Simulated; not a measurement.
Run report: ReS$_{2}$, single-point calculation

ReS$_{2}$ (R3m, 3 atoms in the cell), computed with DFT PBE, scalar-relativistic, plane waves, PAW, spin-polarised.

The structure was made by swapping elements on the sites of another compound; it need not be a known phase. It belongs to a series of runs on one base structure; here: Mo -> Re on all its sites, cell and atoms relaxed.

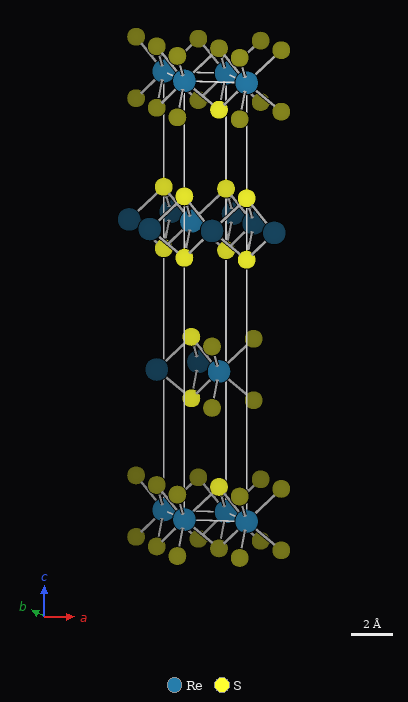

Fig. 1: The structure (ball-and-stick view of the cell 3 times as large as that of the calculation, set on its symmetry axes, seen slightly off an axis; neighbours outside the cell are drawn fainter). Near neighbours in the crystal (not all of them lie inside the picture): Re has 6 S at 2.40 Å; S has 3 Re at 2.40 Å.

### Input file
```yaml
crystal:
  lattice:
    - [1.5838757329, 0.9144510808, 7.397629354]
    - [-1.5838757329, 0.9144510808, 7.397629354]
    - [0.0, -1.8289021616, 7.397629354]
  atoms:
    - { symbol: Re, position: [0.9997777379, 0.9997777379, 0.9997777379], spin: 1.0 }
    - { symbol: S, position: [0.4031331884, 0.4031331884, 0.4031331884] }
    - { symbol: S, position: [0.2630900737, 0.2630900737, 0.2630900737] }
basis:
  ecutwfc: 420
kpoints:
  mp_grid: { grid: [6, 6, 6] }
hamiltonian:
  xc: pbe
scf:
  occupations: { method: gaussian, width: 0.1 }
  lower_state_search: "off"
output:
  forces: true
  stress: true
  eigenvalues: true
  populations: true
magnetization:
  spin_polarized: true
```

Launch command:
```bash
dft run input.yaml --threads 1 --pin off --max-ram 2560MiB --backend cpu --events-out ev --progress --plain --runs-dir out
```

### Output
```
basis.fft_grid_basis auto: the FFT boxes are laid along the combinations [[1, 0, -1], [0, 1, -1], [0, 0, 1]] of the cell's own vectors, 3.168, 3.168 and 7.620 Å long. The dense box has 24×24×54 points. Along the cell's own vectors, as sized, it would have 54×54×54, 5.06 times as many. Of the 6 symmetry operations that the crystal satisfies within crystal.symmetry.tolerance (time reversal apart; of a slab, those that keep its plane) the dense box along the cell's own vectors carries 6, and the one as laid loses 4 of those. basis.fft_grid_basis: typed keeps the cell's own vectors: state it where this run's energies or levels are differenced outside the engine with another run's, or held beside a run that keeps those vectors.
Engine: dft, x86_64-unknown-linux-gnu
Pseudopotentials: kind: paw
Pseudopotential: Re, paw, valence charge 15, recommended cutoff 420 eV (normal), Re.paw
Pseudopotential: S, paw, valence charge 6, recommended cutoff 420 eV (normal), S.paw
Functional definition: PBE
  parameter kappa = 0.804
  parameter beta = 0.06672455060314922
  exchange = pbe_x(kappa = kappa, mu = beta*pi^2/3)
  correlation = pbe_c(beta = beta)
Crystal: 3 atoms, lattice volume = 64.287 Å³
Basis set: ecut = 420 eV, 1255 PW (Γ), FFT grids on a1−a3, a2−a3, a3, exchange–correlation on 48×48×108 points (8 copies of the dense FFT grid, shifted against one another)
Bands: 18, of which v1, the nominal top of the filled ones, is band 14 counted from 1 (13 counted from 0)
Symmetry: 6 space group operations
Space group: R3m (ITA 160), of the structure as read, at distance tolerance 4.0e-5 Å
Magnetic group: BNS 160.65 (UNI 1295), of the structure as read, at distance tolerance 4.0e-5 Å
k-points: 32 of 216 (time reversal used)
Non-local potential: Re, projectors of the file, l = 0: 3, l = 1: 2, l = 2: 2, l = 3: 1
Non-local potential: S, projectors of the file, l = 0: 2, l = 1: 2, l = 2: 2
PAW form: soft (Blöchl's): semilocal exchange-correlation on the pseudo side does not see the compensation charge
PAW one-centre angular grid: Re, 590 points (default); XC on 64 Gauss nodes
PAW one-centre angular grid: S, 110 points (default); XC on 64 Gauss nodes
Initial density: superposition of atomic densities (chi_scale 0.1, normalization cell, long waves kept (reshape's long-wave potential 0.15 eV rms))
Starting moments: Σ|m| = 1 μB on 1 of 3 sites
Initial wavefunctions: pseudopotential atomic-orbital guess
Functional: x = pbe(κ = 0.804, μ = 0.2195149727645171), c = pbe(β = 0.06672455060314922)
SCF iter   1: F=—  HF=-12673.450294 eV  |F-HF|=—  |Δ(HF+E_count)|=         —  Δρ=2.65e-2 (↑2.53e-2 ↓2.65e-2)  dr2=2.92e0  dr2_m=1.59e-1  M=0.666 μB ∫|m|=0.678 μB  β_m=0.30  ethr=3.10e-3  ⟨swp⟩=6.1  Hψ=6419  notcnv=0
preconditioner: auto → none  [metal: Δε(μ)=0.104 eV  Ē_g=8.952 eV  σ=0.100 eV  W_gap=0.44  n_scr=16 (ndim 8)  ℏωp=20.2 eV  f_vac=0.168  D(μ)=3.13/eV (n_scr^D=30)  sad-step TF]
SCF iter   2: F=—  HF=-12673.247465 eV  |F-HF|=—  |Δ(HF+E_count)|=   2.03e-1  Δρ=1.96e-2 (↑1.96e-2 ↓1.77e-2)  dr2=1.54e0  dr2_m=7.78e-2  M=0.688 μB ∫|m|=0.698 μB  β_m=0.30  ethr=3.10e-3  ⟨swp⟩=1.0  Hψ=1664  notcnv=0
SCF iter   3: F=—  HF=-12672.944860 eV  |F-HF|=—  |Δ(HF+E_count)|=   3.03e-1  Δρ=9.10e-3 (↑9.10e-3 ↓9.07e-3)  dr2=8.63e-2  dr2_m=3.97e-2  M=0.683 μB ∫|m|=0.693 μB  β_m=0.30  ethr=3.10e-3  ⟨swp⟩=2.9  Hψ=2067  notcnv=0
SCF iter   4: F=—  HF=-12672.938576 eV  |F-HF|=—  |Δ(HF+E_count)|=   6.28e-3  Δρ=6.63e-3 (↑6.63e-3 ↓6.51e-3)  dr2=1.49e-2  dr2_m=2.21e-2  M=0.671 μB ∫|m|=0.679 μB  β_m=0.30  ethr=3.20e-4  ⟨swp⟩=2.0  Hψ=1920  notcnv=0  defer=9
SCF iter   5: F=—  HF=-12672.940755 eV  |F-HF|=—  |Δ(HF+E_count)|=   2.18e-3  Δρ=4.63e-3 (↑4.23e-3 ↓4.63e-3)  dr2=3.57e-3  dr2_m=1.12e-2  M=0.675 μB ∫|m|=0.683 μB  β_m=1.00  ethr=5.51e-5  ⟨swp⟩=2.2  Hψ=1727  notcnv=0  defer=9
SCF iter   6: F=—  HF=-12672.944142 eV  |F-HF|=—  |Δ(HF+E_count)|=   3.39e-3  Δρ=5.06e-4 (↑5.06e-4 ↓5.01e-4)  dr2=3.14e-4  dr2_m=1.00e-4  M=0.675 μB ∫|m|=0.684 μB  β_m=0.30  ethr=1.32e-5  ⟨swp⟩=2.3  Hψ=1982  notcnv=0  defer=9
SCF iter   7: F=—  HF=-12672.944287 eV  |F-HF|=—  |Δ(HF+E_count)|=   1.45e-4  Δρ=4.15e-4 (↑4.15e-4 ↓3.61e-4)  dr2=1.46e-4  dr2_m=6.60e-5  M=0.675 μB ∫|m|=0.683 μB  β_m=0.30  ethr=1.16e-6  ⟨swp⟩=2.2  Hψ=1442  notcnv=0  defer=9
Mixer restart at iter 7: flushing history
spin-set hold released at iteration 7 (site moments contracting): the magnetisation degrees of freedom join the quasi-Newton model from the next iteration; the mixer history was flushed
SCF iter   8: F=—  HF=-12672.944365 eV  |F-HF|=—  |Δ(HF+E_count)|=   7.71e-5  Δρ=3.80e-4 (↑2.09e-4 ↓3.80e-4)  dr2=1.24e-4  dr2_m=3.83e-5  M=0.675 μB ∫|m|=0.683 μB  β_m=0.51  ethr=5.40e-7  ⟨swp⟩=2.0  Hψ=1544  notcnv=0  defer=9
SCF iter   9: F=—  HF=-12672.944660 eV  |F-HF|=—  |Δ(HF+E_count)|=   2.95e-4  Δρ=6.49e-4 (↑6.49e-4 ↓2.34e-4)  dr2=1.75e-3  dr2_m=3.15e-5  M=0.672 μB ∫|m|=0.679 μB  β_m=0.30  ethr=4.59e-7  ⟨swp⟩=2.6  Hψ=2181  notcnv=0  defer=9  recentre
SCF iter  10: F=—  HF=-12672.944445 eV  |F-HF|=—  |Δ(HF+E_count)|=   2.15e-4  Δρ=1.54e-4 (↑1.20e-4 ↓1.54e-4)  dr2=1.22e-5  dr2_m=1.00e-5  M=0.674 μB ∫|m|=0.681 μB  β_m=0.35  ethr=4.59e-7  ⟨swp⟩=2.7  Hψ=2223  notcnv=0  defer=9
SCF iter  11: F=—  HF=-12672.944460 eV  |F-HF|=—  |Δ(HF+E_count)|=   1.47e-5  Δρ=8.87e-5 (↑8.87e-5 ↓6.72e-5)  dr2=4.59e-6  dr2_m=3.36e-6  M=0.673 μB ∫|m|=0.680 μB  β_m=0.38  ethr=4.50e-8  ⟨swp⟩=2.2  Hψ=1726  notcnv=0  defer=9
SCF iter  12: F=—  HF=-12672.944461 eV  |F-HF|=—  |Δ(HF+E_count)|=   1.39e-6  Δρ=4.78e-5 (↑4.78e-5 ↓4.64e-5)  dr2=5.84e-8  dr2_m=1.30e-6  M=0.673 μB ∫|m|=0.680 μB  β_m=0.63  ethr=3.70e-10  ⟨swp⟩=5.8  Hψ=6085  notcnv=0
iter 13 did not close the SCF: its close was put off for a magnetic moment that had not settled (scf_convergence_deferred on its scf_iter line)
SCF iter  13: F=-12672.944462 eV  HF=-12672.944462 eV  |F-HF|=2.83e-8  |Δ(HF+E_count)|=   1.39e-6  Δρ=9.45e-6 (↑9.45e-6 ↓7.20e-6)  dr2=1.15e-8  dr2_m=4.00e-8  M=0.672 μB ∫|m|=0.679 μB  β_m=0.72  ethr=2.16e-10  ⟨swp⟩=6.0  Hψ=5416  notcnv=0
iter 14 did not close the SCF: its close was put off for a magnetic moment that had not settled (scf_convergence_deferred on its scf_iter line)
SCF iter  14: F=-12672.944462 eV  HF=-12672.944462 eV  |F-HF|=4.30e-9  |Δ(HF+E_count)|=   5.35e-8  Δρ=3.26e-6 (↑3.26e-6 ↓2.96e-6)  dr2=2.42e-9  dr2_m=5.53e-9  M=0.672 μB ∫|m|=0.679 μB  β_m=0.86  ethr=4.25e-11  ⟨swp⟩=2.0  Hψ=3935  notcnv=0
iter 15 did not close the SCF: its close was put off for a magnetic moment that had not settled (scf_convergence_deferred on its scf_iter line)
SCF iter  15: F=-12672.944462 eV  HF=-12672.944462 eV  |F-HF|=2.26e-10  |Δ(HF+E_count)|=   9.33e-9  Δρ=8.94e-7 (↑8.94e-7 ↓8.88e-7)  dr2=2.80e-10  dr2_m=4.16e-10  M=0.672 μB ∫|m|=0.679 μB  β_m=0.92  ethr=8.98e-12  ⟨swp⟩=1.8  Hψ=3799  notcnv=0
SCF iter  16: F=-12672.944462 eV  HF=-12672.944462 eV  |F-HF|=4.18e-11  |Δ(HF+E_count)|=  6.13e-10  Δρ=2.36e-7 (↑2.36e-7 ↓1.43e-7)  dr2=6.93e-11  dr2_m=1.28e-11  M=0.672 μB ∫|m|=0.679 μB  ethr=1.04e-12  ⟨swp⟩=1.0  Hψ=3613  notcnv=0
SCF 1 converged in 16 iterations: F = -12672.944462 eV  dr2 = 6.93e-11
  greatest PAW one-centre occupation: 1.000 electrons in one spin orbital (limit 2), on the Re atom at site 0 (counted from 0), in its partial waves of l = 0
```

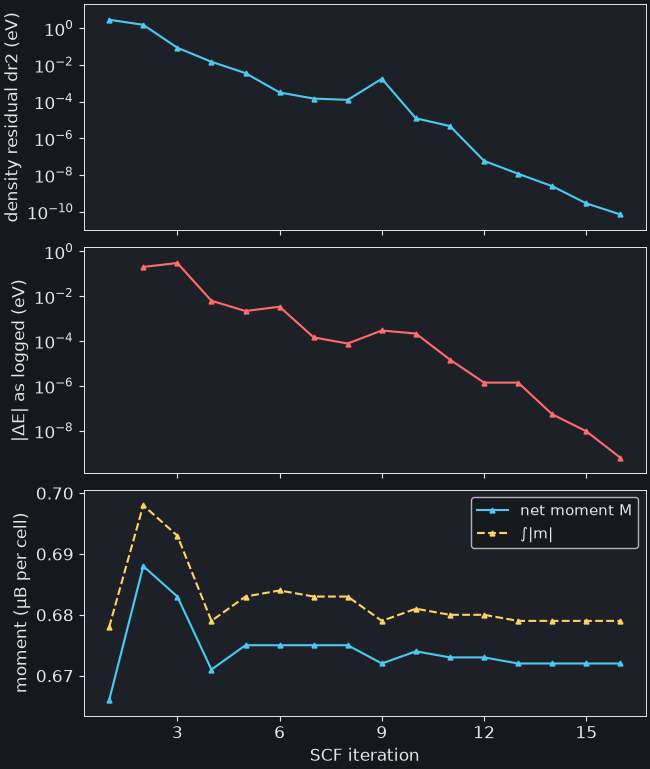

Fig. 2: Convergence of the self-consistent field: density residual dr2, size of the energy change and magnetic moment against the SCF iteration. The residual comes down, with one marked jump up, by a factor of about 15, at step 9. The net moment stays at 0.7 μB per cell.

```
SCF converged after 16 iterations
Magnetization: 0.6719 μB (13.8360 up, 13.1640 down)
Absolute magnetization: 0.6792 μB (∫|ρ↑−ρ↓|, with the PAW one-centre terms)
Spin contamination: 0.0021 ħ² per cell (⟨S²⟩ above its minimum at these occupations)
Per-site moments (μB) at R_I (Å): [(0.4416826058215747, 0.9899742321296967), (0.030518816857371765, 0.9899808689153269), (0.030533917281525647, 0.9899742321296967)]
Free energy (F): -12672.944462 eV
Harris-Foulkes:  -12672.944462 eV  (|F-HF|=4.18e-11)
Internal energy: -12672.931240 eV  (E = F + TS)
E sigma→0 (E₀):  -12672.937851 eV
Entropy (-TS):   -0.013223 eV (-4.408 meV/atom)
Fermi energy:    9.869769 eV
--- Per-component energies (eV) ---
  E_band       = -289.830586
  E_kinetic    = 754.884014
  E_local      = -3223.779353  (includes V_loc(G=0)·N_el)
  E_nonlocal   = 107.092902
  E_hartree    = 1351.664284
  E_xc         = -597.474961
  E_vxc        = -478.130925  (∫ρ·V_xc dr)
  E_paw        = -9859.797729  (= ΣΔE_a)
  E_vpaw       = -153.225947  (= ΣTr[D̂ρ^β])
  E_aug_tail   = -0.000070  (compensation charges beyond the density's cutoff)
  E_ewald      = -1205.520326
  E_smearing   = -0.013223  (= −TS)
  E_closure    = 0.000000  (closes the sum)
  Σ components = -12672.944462   (vs F -12672.944462, Δ=0.00e0)
--- Forces (eV/Å), atoms counted from 1 ---
  atom   1  Re     0.00000000    -0.00000000    -0.00031220
  atom   2  S      0.00000000    -0.00000000     0.03698214
  atom   3  S      0.00000000     0.00000000    -0.03666919
  max |Σ_I F_I| component: 7.51e-7 eV/Å
--- Stress (GPa, compression-positive) ---
        2.555249       0.000000       0.000000
        0.000000       2.555249       0.000000
       -0.000000       0.000000       0.014317
  P = ⅓ Tr σ = 1.7083 GPa (17.083 kbar)
--- Band table (eV; the first three rows and the last of 64) ---
  k-point 0 ↑: bands = ["-71.8052", "-33.7986", "-33.6603", "-33.6603", "-6.8420", "-5.1519", "1.4723", "4.7323", "4.7323", "5.9706", "5.9706", "6.2533", "7.2341", "10.5391", "10.5391", "10.7831", "10.7831", "13.0997"]
  k-point 1 ↑: bands = ["-71.8023", "-33.7881", "-33.7227", "-33.6752", "-6.4024", "-4.9814", "1.9731", "3.8826", "4.7169", "5.1820", "5.4178", "6.7576", "7.0202", "9.8790", "10.3556", "10.3781", "11.1555", "14.3003"]
  k-point 2 ↑: bands = ["-71.7966", "-33.8455", "-33.7670", "-33.7049", "-5.3609", "-4.5908", "2.0509", "3.3525", "3.4091", "4.6100", "6.1573", "6.1618", "6.3171", "9.8221", "9.8309", "11.2741", "11.9311", "14.4282"]
  k-point 31 ↓: bands = ["-71.5339", "-33.5051", "-33.2833", "-33.2833", "-6.7670", "-5.1383", "1.7986", "5.0206", "5.0206", "5.7217", "6.1198", "6.1198", "7.9249", "10.6811", "10.6811", "10.9798", "10.9798", "13.6327"]
--- Löwdin populations: 3 sites ---
  site symbol       q [e]    m [muB]
     0     Re     14.5117     0.5578
     1      S      6.1094     0.0531
     2      S      6.1093     0.0532
  spilling = 0.009984 (of n_electrons = 27.000000)
```

### File populations.tsv
```
# site	symbol	l	j	q_up	q_dn
# orbitals = lowdin
# n_electrons = 27.000000
# spilling = 0.009984
0	Re	0_5S	-	0.986883	0.986763
0	Re	0_6S	-	0.328216	0.316942
0	Re	1_5P	-	2.998189	2.997816
0	Re	2_5D	-	3.221440	2.675449
1	S	0_3S	-	0.904596	0.903335
1	S	1_3P	-	2.176679	2.124825
2	S	0_3S	-	0.904585	0.903311
2	S	1_3P	-	2.176643	2.124750
```

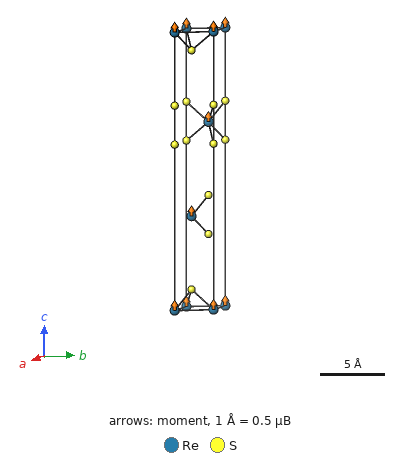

Fig. 3: Magnetic moments of the sites as orange arrows (ball-and-stick view of the cell 3 times as large as that of the calculation, set on its symmetry axes, seen slightly off an axis); small moments hardly show. The run is collinear, so the axis drawn is arbitrary. Site moments: Re1 (0.44 μB). They are counted near the atoms and needn't add up to the moment of the cell. Atoms are counted from 1 in the order of the input.

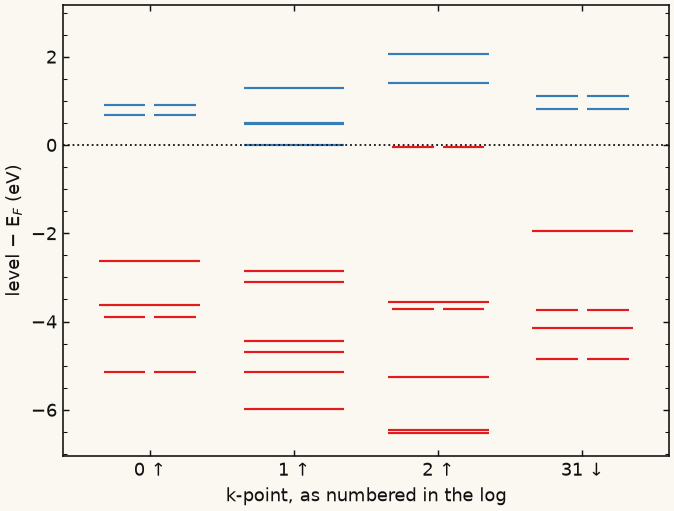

Fig. 4: Kohn–Sham levels near the Fermi level (dotted) at the few k-points that the log prints; levels within 0.02 eV of each other stand side by side. The system is metallic on the full mesh.

### Summary

| quantity | value |
| --- | --- |
| outcome | converged |
| space group (tolerance 0.01 Å) | R3m (160) |
| electrons treated | 27 |
| free energy | −12672.9445 eV |
| Fermi energy | 9.870 eV |
| gap on the k-point mesh | none (metallic) |
| net moment of the cell | 0.67 μB |
| integrated absolute moment | 0.68 μB |
| pressure | 1.71 GPa |
| largest force (length of the vector) | 0.037 eV/Å |
| hardware | 1 thread of Intel Xeon (Granite Rapids), 32 GiB of memory available, shared host |
| wall time | 8.4 s |
| peak memory | 0.43 GiB |

Spin–orbit coupling is left out, which matters for Re.
